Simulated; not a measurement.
# The valence band of EuAgSeF as photoemission sees it, part 5 of 5

Wanted: projected DOS of EuAgSeF, weighted into photoemission and X-ray emission spectra, at several levels of theory.

DFT, PBEsol, plane-wave PAW, default files, scalar-relativistic (the session's first sound run).

So far, absolute magnetization (μB): step 2 (the base run, PBEsol) 14.1; step 4 (antiparallel moments, PBEsol+U) 14.2; step 5 (with a Hubbard U, PBEsol+U) 14.2; step 6 (with r²SCAN, r2SCAN) 14.2; step 7 (with LDA) 14.1.

**9. Another try**

In this try the input is made faulty on purpose, to show what that does.

This step: DFT, PBEsol, plane-wave PAW, default files, scalar-relativistic; changed: total_charge = 6, scf.max_iter = 50.

Input file input.yaml:

```yaml
crystal:
  lattice:
    - [4.15427, 0.0, 0.0]
    - [0.0, 4.15427, 0.0]
    - [0.0, 0.0, 9.2183]
  atoms:
    - { symbol: Eu, position: [0.0, 0.5, 0.65242], spin: 7.0 }
    - { symbol: Eu, position: [0.5, 0.0, 0.34758], spin: 7.0 }
    - { symbol: Ag, position: [0.5, 0.5, 0.0] }
    - { symbol: Ag, position: [0.0, 0.0, 0.0] }
    - { symbol: Se, position: [0.5, 0.0, 0.8032] }
    - { symbol: Se, position: [0.0, 0.5, 0.1968] }
    - { symbol: F, position: [0.5, 0.5, 0.5] }
    - { symbol: F, position: [0.0, 0.0, 0.5] }
magnetization:
  spin_polarized: true
kpoints:
  mp_grid: { grid: [6, 6, 4] }
scf:
  occupations: { method: fermi_dirac, width: 0.02 }
  n_extra_bands: 20
  max_iter: 50
hamiltonian:
  xc: pbesol
  pseudopotentials: { kind: paw }
output:
  forces: true
  stress: true
  dos:
    projected: true
    de: 0.05
    e_range: [-28, 12]
    nscf_kmesh: { grid: [10, 10, 6] }
total_charge: 6
```

Started as:

```console
$ dft run input.yaml --threads 4 --pin off --max-ram 8192MiB --backend cpu --events-out ev --progress --plain --runs-dir out
```

Numbers of over 12 decimals in the logs are rounded to 6 here.

Output:

```text
[...]
Crystal: 8 atoms, lattice volume = 159.089 Å³
Basis set: ecut = 420 eV, 3071 PW (Γ), exchange–correlation on 60×60×128 points (8 copies of the dense FFT grid, shifted against one another)
Bands: 76, of which v1, the nominal top of the filled ones, is band 56 counted from 1 (55 counted from 0)
Symmetry: 16 space group operations
[...]
k-points: 30 of 144
[...]
Starting moments: Σ|m| = 14 μB on 2 of 8 sites
[...]
SCF iter   1: F=—  HF=-44954.417127 eV  |F-HF|=—  |Δ(HF+E_count)|=         —  Δρ=1.97e-1 (↑1.97e-1 ↓1.82e-1)  dr2=4.84e2  dr2_m=2.69e0  M=13.812 μB ∫|m|=13.816 μB  β_m=0.30  ethr=3.10e-3  ⟨swp⟩=6.6  Hψ=18045  notcnv=0  defer=13
[...]
SCF iter  22: F=-44895.889539 eV  HF=-44895.889539 eV  |F-HF|=3.46e-8  |Δ(HF+E_count)|=   1.89e-9  Δρ=4.30e-6 (↑4.30e-6 ↓1.22e-6)  dr2=3.98e-8  dr2_m=6.37e-9  M=12.275 μB ∫|m|=12.598 μB  ethr=6.08e-11  ⟨swp⟩=11.4  Hψ=22559  notcnv=0
SCF 1 converged in 22 iterations: F = -44895.889539 eV  dr2 = 3.98e-8
[...]
SCF converged after 22 iterations
Magnetization: 12.2752 μB (62.1376 up, 49.8624 down)
Absolute magnetization: 12.5988 μB (∫|ρ↑−ρ↓|, with the PAW one-centre terms)
[...]
Per-site moments (μB) at R_I (Å): [(6.026205, 1.034435), (6.026205, 1.034435), (0.017366, 1.137608), (0.017366, 1.137608), (0.00844976, 1.137608), (0.00844976, 1.137608), (-0.066499, 1.034435), (-0.066499, 1.034435)]
Free energy (F): -44895.889539 eV
[...]
Internal energy: -44895.859760 eV  (E = F + TS)
E sigma→0 (E₀):  -44895.874650 eV
Entropy (-TS):   -0.029778 eV (-3.722 meV/atom)
Fermi energy:    9.426398 eV
[...]
--- Forces (eV/Å), atoms counted from 1 ---
  atom   1  Eu     0.00000000     0.00000000    -3.22938587
  atom   2  Eu     0.00000000     0.00000000     3.22938587
  atom   3  Ag     0.00000000     0.00000000     0.00000000
  atom   4  Ag     0.00000000     0.00000000     0.00000000
  atom   5  Se     0.00000000     0.00000000     2.36643584
  atom   6  Se     0.00000000     0.00000000    -2.36643584
  atom   7  F      0.00000000     0.00000000     0.00000000
  atom   8  F      0.00000000     0.00000000    -0.00000000
  max |Σ_I F_I| component: 8.47e-16 eV/Å
--- Stress (GPa, compression-positive) ---
        6.133664       0.000000       0.000000
        0.000000       6.133664       0.000000
        0.000000       0.000000      -1.803011
  P = ⅓ Tr σ = 3.4881 GPa (34.881 kbar)
--- Band table (eV; the first three rows and the last of 60) ---
  k-point 0 ↑: bands = [... 52 lower, 9.1988, 9.2060, 9.2376, 9.2376, 9.3033, 9.3296, 9.3386, 9.3817, ... 16 higher]
  k-point 1 ↑: bands = [... 52 lower, 9.1735, 9.1990, 9.2379, 9.2379, 9.2990, 9.3356, 9.3388, 9.3388, ... 16 higher]
  k-point 2 ↑: bands = [... 52 lower, 9.1733, 9.1993, 9.2408, 9.2408, 9.2957, 9.3014, 9.3014, 9.3406, ... 16 higher]
  k-point 29 ↓: bands = [... 52 lower, 13.5737, 13.5737, 13.6981, 13.6981, 13.7443, 13.7443, 13.7565, 13.7565, ... 16 higher]
```

The job ended after 60 s (4 threads of Arm Neoverse V1, shared host; peak memory 1.2 GiB; 3.9 min of CPU time).

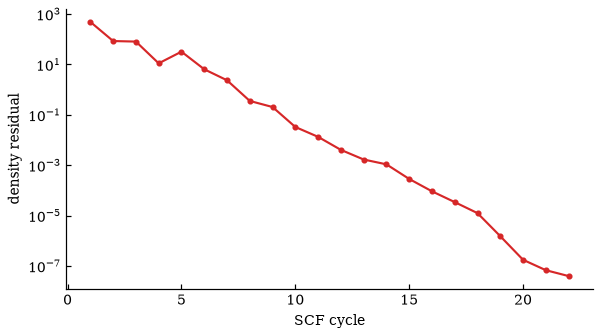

Residual by cycle in this run.

The run finished. A setting was moved off its sound value on purpose, so it serves as a test and not as the result.

The fault put into the input: a charge that the system can't hold (total_charge = 6).

The two runs compared:

```
                                                                             quantity   this run  sound run  difference
                                                                     free energy (eV)  -44895.89  -44832.88       -63.0
                                                         energy at zero smearing (eV)  -44895.87  -44832.87       -63.0
                                                                smearing term TS (eV)   0.029778  0.0053903      0.0244
                                                                    Fermi energy (eV)     9.4264     12.743       -3.32
                                                               gap by band count (eV)   -0.90237   -0.52519      -0.377
                                                                   magnetization (μB)     12.275     13.957       -1.68
                                                          absolute magnetization (μB)     12.599     14.091       -1.49
                                                                       pressure (GPa)     3.4881    -2.9188        6.41
share of occupied states in no projected shell (of the occupied states in the window)     0.0033     0.0042     -9.0e-4
                                              DOS at the Fermi level (states/eV/cell)     24.590     7.6471        16.9
```

The pressure changes sign: 3.49 GPa against -2.92 GPa.

**10. Summary of results**

- least gap on the mesh and the path: under 0.05 eV or none
- strongest listed peak within 13 eV of the zero, at 1486.7 eV: 0.1 eV binding, mostly Eu 4f
- strongest listed peak within 13 eV of the zero, at 21.2 eV: 7.0 eV binding, mostly F 2p
- Eu 4f centre of the filled part: -0.26 eV (6.8 states an atom)
- Ag 4d centre of the filled part: -5.01 eV (9.9 states an atom)
- PBEsol (83 s on 4 threads): no clear gap, highest Al Kα peak within 13 eV at 0.1 eV (Eu 4f)
- spin–orbit (14 min on 4 threads): no clear gap, highest Al Kα peak within 13 eV at 0.3 eV (Eu 4f)
- antiparallel start, +U, ending at a net 0.0 μB (3.6 min on 4 threads): gap 0.85 eV, highest Al Kα peak within 13 eV at 0.8 eV (Eu 4f)
- +U (2 min on 4 threads): gap 0.69 eV, highest Al Kα peak within 13 eV at 1.3 eV (Eu 4f)
- r²SCAN (2.4 min on 4 threads): no clear gap, highest Al Kα peak within 13 eV at 0.2 eV (Eu 4f)
- LDA (81 s on 4 threads): no clear gap, highest Al Kα peak within 13 eV at 0.1 eV (Eu 4f)

In words: EuAgSeF is without a gap at the base level, and its valence spectrum changes with photon energy as the shells' cross sections do. At 21.2 eV the valence spectrum has its highest listed peaks within 10.8 eV at 2.6 eV (Se 4p), 5.3 eV (mixed, Se 4p leading), 6.0 eV (mixed, Se 4p leading), 6.4 eV (mixed, F 2p leading) and 7.0 eV (F 2p). At 1486.7 eV the valence spectrum has its highest listed peaks within 13 eV at 0.1 eV (Eu 4f), 5.2 eV (Ag 4d) and 5.8 eV (Ag 4d). The shell named is the one with most of the intensity, cross sections included, not always the one with most states there. In the main run, from 1486.7 eV towards hard X-rays the Se 4s share grows by 10 points, as its cross section falls more slowly with photon energy than those of the shells it gains on. At 21.2 eV the area is led by Se 4p (43 %), at 9251.7 eV by Eu 5p (62 %), a shell that the model's window at 21.2 eV leaves out. These are Kohn–Sham levels; self-energy shifts and satellites are missing. Semilocal functionals underbind filled localised shells, so the Ag 4d peak should lie deeper in a measurement, and spin–orbit coupling splits d and f lines of heavy atoms. Each run has its own recipe for the spectra (widths, photon energies, in some runs the light), so peak heights and places can differ between runs for that reason too. The state is magnetic, reached from one typed start. Band theory can't give the multiplets or the screened and unscreened peaks that open f shells show in photoemission, so the f part is a rough guide.

[Logs are printed without paths, hosts, clocks, repeated set-up lines and the standing remarks that a program may print on its own settings, such as how far it seeks lower states.]

[Hosts, paths, dates, database ids (printed as entryN), source tags and the programs' standing remarks are cut or masked in the printed files.]

[Maps of the electrostatic potential energy from the program leave out the sawtooth potential of an applied field or a dipole correction, so their vacuum need not be flat; work functions include it.]

[Peak lists hold at most the 14 tallest peaks of each spectrum; further lines can be left out.]
